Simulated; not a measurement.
# SrTiO3: B on a O site, part 3 of 3

Aim: put B on a O site into a supercell of SrTiO3 (I4/mcm host), relax it, and see where its spin, its levels and any extra charge sit.

DFT PBE, scalar-relativistic, plane waves, PAW. Earlier steps stand in the parts before.

## Step 4: The neutral defect

The input, input.yaml:

```yaml
crystal:
  lattice:
    - [5.511, -5.511, 0.0]
    - [5.511, 5.511, 0.0]
    - [0.0, 0.0, 7.796]
  atoms:
    - { symbol: Sr, position: [0.2557416926, 0.2625668876, 0.7467438934] }
    - { symbol: Sr, position: [0.2628393966, 0.7284582677, 0.2627462133], spin: 0.5 }
    - { symbol: Sr, position: [0.7489683208, 0.2557245453, 0.251112831], spin: 0.5 }
    - { symbol: Sr, position: [0.7427985114, 0.7336977302, 0.7399206697] }
    - { symbol: Sr, position: [0.7420269519, 0.2619373963, 0.7428319809] }
    - { symbol: Sr, position: [0.7493600405, 0.7414160312, 0.2515825368], spin: 0.5 }
    - { symbol: Sr, position: [0.2680551445, 0.272396371, 0.2668725438], spin: 0.5 }
    - { symbol: Sr, position: [0.2538793627, 0.7399311531, 0.7442366844] }
    - { symbol: Ti, position: [-0.0263435365, -0.0111899433, -0.0345675229], spin: 0.5 }
    - { symbol: Ti, position: [0.0011003496, 0.499007623, 0.4977183298] }
    - { symbol: Ti, position: [0.4977078794, -0.0002420019, 0.500107494] }
    - { symbol: Ti, position: [0.4962833354, 0.500800385, 0.0013226306] }
    - { symbol: Ti, position: [0.5057792837, -0.0004197179, -0.0006249606] }
    - { symbol: Ti, position: [0.5050634742, 0.5004889258, 0.5017220517] }
    - { symbol: Ti, position: [0.002618721, 0.0008243566, 0.5072994054], spin: 0.5 }
    - { symbol: Ti, position: [-0.0025532851, 0.4898763565, -0.0012311362] }
    - { symbol: B, position: [0.0453118735, 0.0069204626, 0.2258145888], spin: 0.5 }
    - { symbol: O, position: [-0.0080704321, 0.5007883464, 0.7450187149] }
    - { symbol: O, position: [0.4591596423, 0.0013949009, 0.7592572265] }
    - { symbol: O, position: [0.4978614812, 0.5014980613, 0.2513926498] }
    - { symbol: O, position: [0.5413353114, -0.0009533232, 0.2482272433] }
    - { symbol: O, position: [0.5061204162, 0.4998422178, 0.7519629177] }
    - { symbol: O, position: [0.0723160134, 0.0078314161, 0.7471239568] }
    - { symbol: O, position: [0.0053951308, 0.5023907398, 0.2463021779] }
    - { symbol: O, position: [0.7410106896, 0.5044719767, 0.0052424636] }
    - { symbol: O, position: [0.7589541244, 1.0023726822, 0.5365684253], spin: 0.5 }
    - { symbol: O, position: [0.2524820534, 0.5025040672, 0.5064564411] }
    - { symbol: O, position: [0.1841976288, 1.0040390115, 0.1187448556], spin: 0.5 }
    - { symbol: O, position: [-0.0230104002, 0.2481878684, -0.0086651687], spin: 0.5 }
    - { symbol: O, position: [-0.000322154, 0.7535391613, 0.489530173], spin: 0.5 }
    - { symbol: O, position: [0.5040603527, 0.250244167, 0.501564321] }
    - { symbol: O, position: [0.4711497389, 0.7554270151, 0.0037809698] }
    - { symbol: O, position: [0.7360281707, -0.0038710743, -0.0512030302], spin: 0.5 }
    - { symbol: O, position: [0.7528458102, 0.4973599739, 0.4934330878] }
    - { symbol: O, position: [0.2647274371, -0.0069542819, 0.4760230335], spin: 0.5 }
    - { symbol: O, position: [0.2427168516, 0.496900636, -0.0059036676] }
    - { symbol: O, position: [0.478716056, 0.2455516363, 0.0054042453] }
    - { symbol: O, position: [0.5099126419, 0.7491053724, 0.50281397] }
    - { symbol: O, position: [1.0046919005, 0.2494671166, 0.4886167737], spin: 0.5 }
    - { symbol: O, position: [0.9853835649, 0.7524867947, -0.0121401182], spin: 0.5 }
magnetization:
  spin_polarized: true
basis:
  ecutwfc: 420
  fft_grid_basis: typed
kpoints:
  mp_grid: { grid: [2, 2, 2] }
hamiltonian:
  xc: pbe
  pseudopotentials: { kind: paw }
scf:
  occupations: { method: gaussian, width: 0.05 }
output:
  forces: true
  stress: false
  eigenvalues: true
  bader: true
  write_density: true
  volumetric_format: npy
  populations: true
```

Command:

```
$ dft run input.yaml --threads 4 --pin off --max-ram 10240MiB --backend cpu --events-out ev --progress --plain --runs-dir out
```

The log of the run, shortened:

```text
Warning: RAYON_NUM_THREADS=4 ignored (pool sized by the plan → 4); use --threads N
[...]
Pseudopotentials: kind: paw
Pseudopotential: Sr, paw, valence charge 10, recommended cutoff 420 eV (normal), Sr.paw
Pseudopotential: Ti, paw, valence charge 12, recommended cutoff 420 eV (normal), Ti.paw
Pseudopotential: B, paw, valence charge 3, recommended cutoff 420 eV (normal), B.paw
Pseudopotential: O, paw, valence charge 6, recommended cutoff 420 eV (normal), O.paw
Functional definition: PBE
[...]
Crystal: 40 atoms, lattice volume = 473.547 Å³
[...]
WARN: the starting moments were not kept: the SCF closed with an absolute magnetisation of 1.4e-4 μB, where they sum to 7.5 μB in size (15 sites). That is at most 0.1 of that sum. Measured as dr2_m measures the in/out step, that magnetisation stands 1.2e-9 eV from none, at or under the [...]
    26      O     -1.3152     0.0012     0.0000
    27      O     -1.5119     0.0000     0.0000
    28      O     -1.2689     0.0014     0.0000
    29      O     -1.2849     0.0012     0.0000
    30      O     -1.3034     0.0013     0.0000
    31      O     -1.2897     0.0013     0.0000
    32      O     -1.2280     0.0033     0.0000
    33      O     -1.2925     0.0016     0.0000
    34      O     -1.2195     0.0023     0.0000
    35      O     -1.2826     0.0015     0.0000
    36      O     -1.2924     0.0013     0.0000
    37      O     -1.2976     0.0014     0.0000
    38      O     -1.2741     0.0014     0.0000
    39      O     -1.2611     0.0017     0.0000
  estimated error of the sums over rays = 7.2e-4 e
```

Run time: 3.5 min. Hardware: 4 threads of Arm Neoverse V1, shared host; peak memory 2.8 GiB.

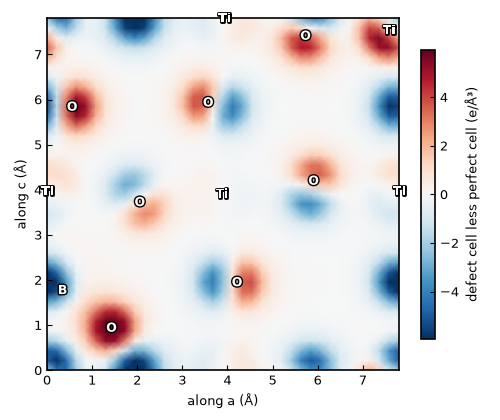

Density of the defect cell less that of the perfect one in a lattice plane of the grid's cell (edges 7.79 and 7.80 Å, at 0.001 of the third edge), which holds Ti and B and O; moved atoms show as pairs of gain and loss.

## Step 5: Energy-resolved densities of the defect cell

The input, input.yaml:

```yaml
crystal:
  lattice:
    - [5.511, -5.511, 0.0]
    - [5.511, 5.511, 0.0]
    - [0.0, 0.0, 7.796]
  atoms:
    - { symbol: Sr, position: [0.2557416926, 0.2625668876, 0.7467438934] }
    - { symbol: Sr, position: [0.2628393966, 0.7284582677, 0.2627462133] }
    - { symbol: Sr, position: [0.7489683208, 0.2557245453, 0.251112831] }
    - { symbol: Sr, position: [0.7427985114, 0.7336977302, 0.7399206697] }
    - { symbol: Sr, position: [0.7420269519, 0.2619373963, 0.7428319809] }
    - { symbol: Sr, position: [0.7493600405, 0.7414160312, 0.2515825368] }
    - { symbol: Sr, position: [0.2680551445, 0.272396371, 0.2668725438] }
    - { symbol: Sr, position: [0.2538793627, 0.7399311531, 0.7442366844] }
    - { symbol: Ti, position: [-0.0263435365, -0.0111899433, -0.0345675229] }
    - { symbol: Ti, position: [0.0011003496, 0.499007623, 0.4977183298] }
    - { symbol: Ti, position: [0.4977078794, -0.0002420019, 0.500107494] }
    - { symbol: Ti, position: [0.4962833354, 0.500800385, 0.0013226306] }
    - { symbol: Ti, position: [0.5057792837, -0.0004197179, -0.0006249606] }
    - { symbol: Ti, position: [0.5050634742, 0.5004889258, 0.5017220517] }
    - { symbol: Ti, position: [0.002618721, 0.0008243566, 0.5072994054] }
    - { symbol: Ti, position: [-0.0025532851, 0.4898763565, -0.0012311362] }
    - { symbol: B, position: [0.0453118735, 0.0069204626, 0.2258145888] }
    - { symbol: O, position: [-0.0080704321, 0.5007883464, 0.7450187149] }
    - { symbol: O, position: [0.4591596423, 0.0013949009, 0.7592572265] }
    - { symbol: O, position: [0.4978614812, 0.5014980613, 0.2513926498] }
    - { symbol: O, position: [0.5413353114, -0.0009533232, 0.2482272433] }
    - { symbol: O, position: [0.5061204162, 0.4998422178, 0.7519629177] }
    - { symbol: O, position: [0.0723160134, 0.0078314161, 0.7471239568] }
    - { symbol: O, position: [0.0053951308, 0.5023907398, 0.2463021779] }
    - { symbol: O, position: [0.7410106896, 0.5044719767, 0.0052424636] }
    - { symbol: O, position: [0.7589541244, 1.0023726822, 0.5365684253] }
    - { symbol: O, position: [0.2524820534, 0.5025040672, 0.5064564411] }
    - { symbol: O, position: [0.1841976288, 1.0040390115, 0.1187448556] }
    - { symbol: O, position: [-0.0230104002, 0.2481878684, -0.0086651687] }
    - { symbol: O, position: [-0.000322154, 0.7535391613, 0.489530173] }
    - { symbol: O, position: [0.5040603527, 0.250244167, 0.501564321] }
    - { symbol: O, position: [0.4711497389, 0.7554270151, 0.0037809698] }
    - { symbol: O, position: [0.7360281707, -0.0038710743, -0.0512030302] }
    - { symbol: O, position: [0.7528458102, 0.4973599739, 0.4934330878] }
    - { symbol: O, position: [0.2647274371, -0.0069542819, 0.4760230335] }
    - { symbol: O, position: [0.2427168516, 0.496900636, -0.0059036676] }
    - { symbol: O, position: [0.478716056, 0.2455516363, 0.0054042453] }
    - { symbol: O, position: [0.5099126419, 0.7491053724, 0.50281397] }
    - { symbol: O, position: [1.0046919005, 0.2494671166, 0.4886167737] }
    - { symbol: O, position: [0.9853835649, 0.7524867947, -0.0121401182] }
magnetization:
  spin_polarized: true
basis:
  ecutwfc: 420
  fft_grid_basis: typed
kpoints:
  mp_grid: { grid: [2, 2, 2] }
hamiltonian:
  xc: pbe
  pseudopotentials: { kind: paw }
scf:
  occupations: { method: gaussian, width: 0.05 }
  n_extra_bands: 15
output:
  forces: true
  stress: false
  eigenvalues: true
  bader: false
  write_density: false
  volumetric_format: npy
  populations: true
  band_densities:
    - { e_range: [-0.25, 0.25] }
    - { e_range: [-1.2, 0.0] }
    - { e_range: [0.0, 1.2] }
  dos:
    e_range: [-30, 8]
    de: 0.02
    method: { smearing: { sigma: 0.03, scheme: gaussian } }
    projected: { site_lists: { B: [B], O: [O], Sr: [Sr], Ti: [Ti] } }
checkpoint:
  read: start.run
  write: ck
  compress: false
  write_wavefunctions: false
  write_every: 100000
```

Command:

```
$ dft run input.yaml --threads 4 --pin off --max-ram 10240MiB --backend cpu --events-out ev --progress --plain --runs-dir out
```

The log of the run, shortened:

```text
Warning: checkpoint.read: spin seed differs: saved 7b7b9348f7f4…, current 742932df1470…; the loaded state replaces the seed-built initial guess (but the starting_ns of a DFT+U solve that opens without the state's occupation matrices), so the run may converge into the producing seed's [...]
Warning: RAYON_NUM_THREADS=4 ignored (pool sized by the plan → 4); use --threads N
scf.n_extra_bands = 15 over 159 filled bands (N_el = 317.0): the run solves 174 bands
[...]
Pseudopotentials: kind: paw
Pseudopotential: Sr, paw, valence charge 10, recommended cutoff 420 eV (normal), Sr.paw
[...]
    32      O      6.7521     0.0000
    33      O      6.8824     0.0000
    34      O      6.7914     0.0000
    35      O      6.8719     0.0000
    36      O      6.8849     0.0000
    37      O      6.8921     0.0000
    38      O      6.8486     0.0000
    39      O      6.8340    -0.0000
  spilling = 0.008163 (of n_electrons = 317.000000)
--- Band densities, each state counted as filled ---
  window                                       electrons  max residual (eV)  cut levels
  e_range: [-0.25, 0.25]             2.000000 + 2.000000             2.6e-6           0
  e_range: [-1.2, 0]                 1.500000 + 1.500000             2.6e-6           0
  e_range: [0, 1.2]                  7.875000 + 7.875000             2.7e-6           0
```

It took 4.7 min on 4 threads of Arm Neoverse V1, shared host; peak memory 2.9 GiB.

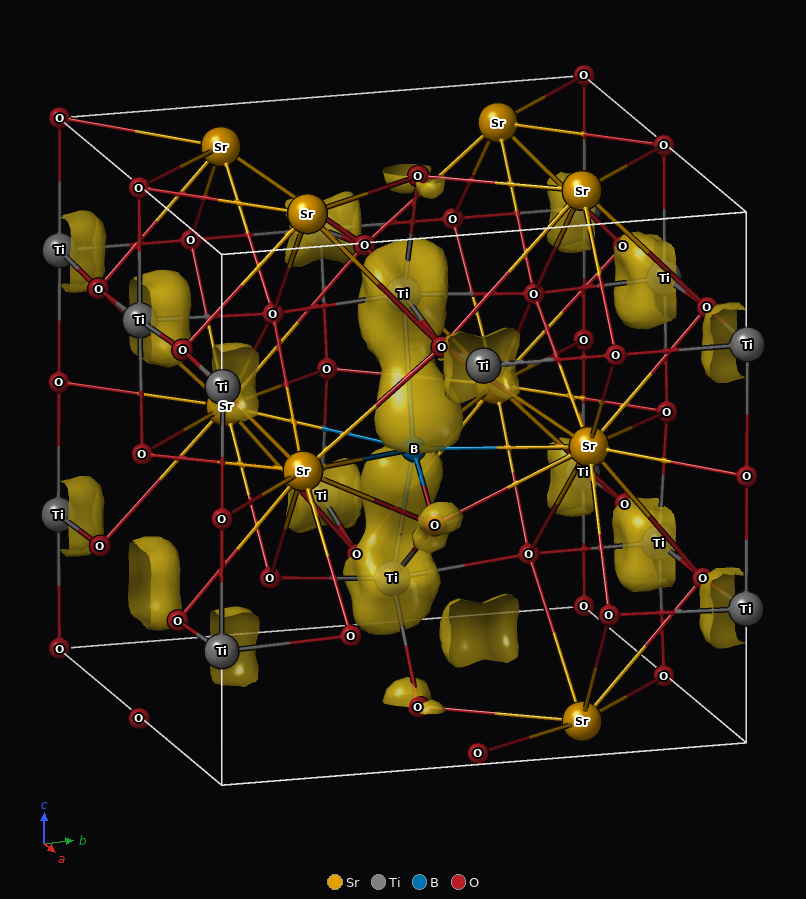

Density of the Kohn–Sham states between −0.25 and +0.25 eV from the Fermi level, scaled to one electron: yellow surface at 0.02 1/Å³, in the supercell (defect at the centre) seen slightly off an axis.

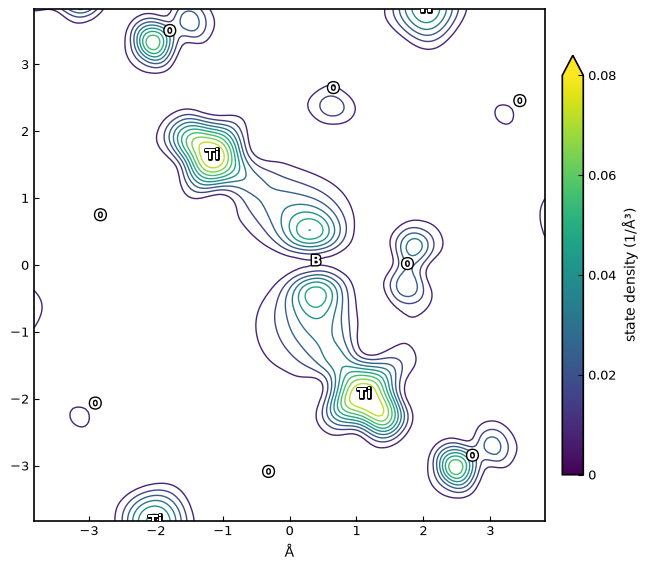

The same field as a map on a plane through the defect site (centre) and two of its neighbours.

> Is this a localised defect state, and where does it sit?

The state is spread through the supercell, as for a shallow or band-like state: about 45 % lies on the atoms within 3.2 Å of the site, which are 40 % of all atoms.
Its character is Ti 3d (75 %), B 2p (10 %) and O 2p (10 %).
The perfect supercell's gap is 1.9 eV at this level.

## Step 6: The defect with charge -1

The input, input.yaml:

```yaml
crystal:
  lattice:
    - [5.511, -5.511, 0.0]
    - [5.511, 5.511, 0.0]
    - [0.0, 0.0, 7.796]
  atoms:
    - { symbol: Sr, position: [0.2557416926, 0.2625668876, 0.7467438934] }
    - { symbol: Sr, position: [0.2628393966, 0.7284582677, 0.2627462133], spin: 0.5 }
    - { symbol: Sr, position: [0.7489683208, 0.2557245453, 0.251112831], spin: 0.5 }
    - { symbol: Sr, position: [0.7427985114, 0.7336977302, 0.7399206697] }
    - { symbol: Sr, position: [0.7420269519, 0.2619373963, 0.7428319809] }
    - { symbol: Sr, position: [0.7493600405, 0.7414160312, 0.2515825368], spin: 0.5 }
    - { symbol: Sr, position: [0.2680551445, 0.272396371, 0.2668725438], spin: 0.5 }
    - { symbol: Sr, position: [0.2538793627, 0.7399311531, 0.7442366844] }
    - { symbol: Ti, position: [-0.0263435365, -0.0111899433, -0.0345675229], spin: 0.5 }
    - { symbol: Ti, position: [0.0011003496, 0.499007623, 0.4977183298] }
    - { symbol: Ti, position: [0.4977078794, -0.0002420019, 0.500107494] }
    - { symbol: Ti, position: [0.4962833354, 0.500800385, 0.0013226306] }
    - { symbol: Ti, position: [0.5057792837, -0.0004197179, -0.0006249606] }
    - { symbol: Ti, position: [0.5050634742, 0.5004889258, 0.5017220517] }
    - { symbol: Ti, position: [0.002618721, 0.0008243566, 0.5072994054], spin: 0.5 }
    - { symbol: Ti, position: [-0.0025532851, 0.4898763565, -0.0012311362] }
    - { symbol: B, position: [0.0453118735, 0.0069204626, 0.2258145888], spin: 0.5 }
    - { symbol: O, position: [-0.0080704321, 0.5007883464, 0.7450187149] }
    - { symbol: O, position: [0.4591596423, 0.0013949009, 0.7592572265] }
    - { symbol: O, position: [0.4978614812, 0.5014980613, 0.2513926498] }
    - { symbol: O, position: [0.5413353114, -0.0009533232, 0.2482272433] }
    - { symbol: O, position: [0.5061204162, 0.4998422178, 0.7519629177] }
    - { symbol: O, position: [0.0723160134, 0.0078314161, 0.7471239568] }
    - { symbol: O, position: [0.0053951308, 0.5023907398, 0.2463021779] }
    - { symbol: O, position: [0.7410106896, 0.5044719767, 0.0052424636] }
    - { symbol: O, position: [0.7589541244, 1.0023726822, 0.5365684253], spin: 0.5 }
    - { symbol: O, position: [0.2524820534, 0.5025040672, 0.5064564411] }
    - { symbol: O, position: [0.1841976288, 1.0040390115, 0.1187448556], spin: 0.5 }
    - { symbol: O, position: [-0.0230104002, 0.2481878684, -0.0086651687], spin: 0.5 }
    - { symbol: O, position: [-0.000322154, 0.7535391613, 0.489530173], spin: 0.5 }
    - { symbol: O, position: [0.5040603527, 0.250244167, 0.501564321] }
    - { symbol: O, position: [0.4711497389, 0.7554270151, 0.0037809698] }
    - { symbol: O, position: [0.7360281707, -0.0038710743, -0.0512030302], spin: 0.5 }
    - { symbol: O, position: [0.7528458102, 0.4973599739, 0.4934330878] }
    - { symbol: O, position: [0.2647274371, -0.0069542819, 0.4760230335], spin: 0.5 }
    - { symbol: O, position: [0.2427168516, 0.496900636, -0.0059036676] }
    - { symbol: O, position: [0.478716056, 0.2455516363, 0.0054042453] }
    - { symbol: O, position: [0.5099126419, 0.7491053724, 0.50281397] }
    - { symbol: O, position: [1.0046919005, 0.2494671166, 0.4886167737], spin: 0.5 }
    - { symbol: O, position: [0.9853835649, 0.7524867947, -0.0121401182], spin: 0.5 }
magnetization:
  spin_polarized: true
total_charge: -1
basis:
  ecutwfc: 420
  fft_grid_basis: typed
kpoints:
  mp_grid: { grid: [2, 2, 2] }
hamiltonian:
  xc: pbe
  pseudopotentials: { kind: paw }
scf:
  occupations: { method: gaussian, width: 0.05 }
output:
  forces: true
  stress: false
  eigenvalues: true
  bader: true
  write_density: true
  volumetric_format: npy
  populations: true
```

Command:

```
$ dft run input.yaml --threads 4 --pin off --max-ram 10240MiB --backend cpu --events-out ev --progress --plain --runs-dir out
```

The log of the run, shortened:

```text
Warning: RAYON_NUM_THREADS=4 ignored (pool sized by the plan → 4); use --threads N
[...]
Pseudopotentials: kind: paw
Pseudopotential: Sr, paw, valence charge 10, recommended cutoff 420 eV (normal), Sr.paw
Pseudopotential: Ti, paw, valence charge 12, recommended cutoff 420 eV (normal), Ti.paw
Pseudopotential: B, paw, valence charge 3, recommended cutoff 420 eV (normal), B.paw
Pseudopotential: O, paw, valence charge 6, recommended cutoff 420 eV (normal), O.paw
[...]
    29      O     -1.3068     0.0013     0.0047
    30      O     -1.3219     0.0013     0.0000
    31      O     -1.3092     0.0013     0.0027
    32      O     -1.2463     0.0032     0.0013
    33      O     -1.3118     0.0016    -0.0002
    34      O     -1.2382     0.0023    -0.0001
    35      O     -1.3022     0.0015     0.0013
    36      O     -1.3120     0.0013     0.0029
    37      O     -1.3164     0.0014     0.0000
    38      O     -1.2959     0.0014     0.0060
    39      O     -1.2821     0.0017     0.0058
  estimated error of the sums over rays = 7.0e-4 e
```

Wall time 3.8 min (4 threads of Arm Neoverse V1, shared host); peak memory 2.8 GiB.

## Step 7: Outcome

What follows sums up all 3 parts.

```
                                quantity                                    value
gap of the perfect supercell on its mesh                                  1.88 eV
                          neutral defect  moment 0.00 μB, largest force 0.10 eV/Å
                               charge -1  moment 0.33 μB, largest force 0.64 eV/Å
```

**Reading.** The state is spread through the supercell, as for a shallow or band-like state: about 45 % lies on the atoms within 3.2 Å of the site, which are 40 % of all atoms. Its character is Ti 3d (75 %), B 2p (10 %) and O 2p (10 %). The defect was only partly relaxed, so a localised, distorted state may have been missed. In a cell this small the defect feels its images, so levels broaden into bands. A semilocal functional narrows the host's gap and tends to spread defect states.
